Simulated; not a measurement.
**(CuH)2 ring (Cu2H2): reading failed and doubtful runs**

2 inputs were typed for (CuH)2 ring (Cu2H2). Each is run as it stands; the log then has to tell whether the result can be used.

Method: the settings change from run to run; program: unnamed code, Gaussian basis.

## (1) The geometry

An earlier r2SCAN-D4 in a triple-zeta def2 set relaxation fixed the geometry.

4 atoms, charge 0, spin multiplicity 1.

Atoms are counted from 1 here; the program's logs count them from 0.

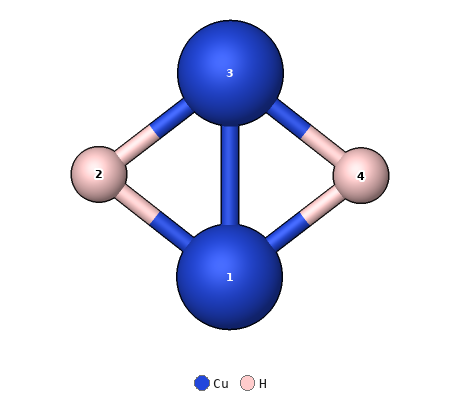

The structure; copper blue, hydrogen pink; atoms are numbered from 1 in the order of the file.

## (2) Try 1

The input, in.yaml:

```yaml
crystal:
  periodic: [false, false, false]
  atoms:
    - {symbol: Cu, position_ang: [-0.863454, -0.107948, 0.693892]}
    - {symbol: H, position_ang: [0.639139, 1.131053, 0.603375]}
    - {symbol: Cu, position_ang: [0.732364, 0.170153, -0.721342]}
    - {symbol: H, position_ang: [-0.593605, -1.100830, -0.603541]}
basis:
  gaussian: {orbitals: "6-311G**", final_grid: {core_spheres: 20, valence_spheres: 16, degree: 47}}
hamiltonian: {xc: {name: B97M-V}}
scf: {lower_state_search: off}
output: {forces: true}
```

The run is started by

```
$ dft run in.yaml --threads 4 --pin off --events-out ev --progress --plain --max-ram 3916MiB
```

What it wrote:

```text
Error: <dir> can't be read: No such file or directory (os error 2)
```

Wall time 0.05 s (4 threads of Arm Neoverse V1, shared host).

What is wrong: The run ended at the input check. Its message: «<dir> can't be read: No such file or directory (os error 2)» The program finds no basis under the name given. Remedy: choose a basis that the program's library holds for every element. Its coordinates are also moved off the relaxed structure.

## (3) Try 2

The input, in.yaml:

```yaml
crystal:
  periodic: [false, false, false]
  atoms:
    - {symbol: Cu, position_ang: [-0.777352, -0.056091, 0.740171]}
    - {symbol: H, position_ang: [0.484937, 1.143417, 0.600083]}
    - {symbol: Cu, position_ang: [0.777422, 0.056090, -0.740281]}
    - {symbol: H, position_ang: [-0.485007, -1.143416, -0.599972]}
basis:
  gaussian: {orbitals: def2-TZVP, final_grid: {core_spheres: 20, valence_spheres: 16, degree: 47}}
magnetization: {spin_polarized: true, initial_magnetization: 0}
hamiltonian: {xc: {name: HF}}
correlation: {method: mp2, frozen_orbitals: {Cu: 9}}
output: {forces: true}
```

Launched as before.

What it wrote:

```text
Functional definition: HF
  name "HF"
  cite "Fock, Z. Phys. 61, 126 (1930) doi:10.1007/BF01340294"
  parent pbe
  exchange = exact_x
  correlation = 0
Error: "frozen_orbitals" has no count for H
```

It took 0.05 s on 4 threads of Arm Neoverse V1, shared host.

**Diagnosis.** The program refused the input. Frozen orbitals are typed for one element alone, and the program wants a count for each. Cure: leave frozen_orbitals out, or give every element a count that its core really has.

## (4) Summary

```tsv
try	level	ended	cause	time
1	B97M-V/6-311G**	refused	the program finds no basis under the name given	0.05 s
2	MP2/def2-TZVP	refused	frozen orbitals are typed for one element alone, and the program wants a count for each	0.05 s
```

In words: 2 refused. A refusal costs next to no computing time.
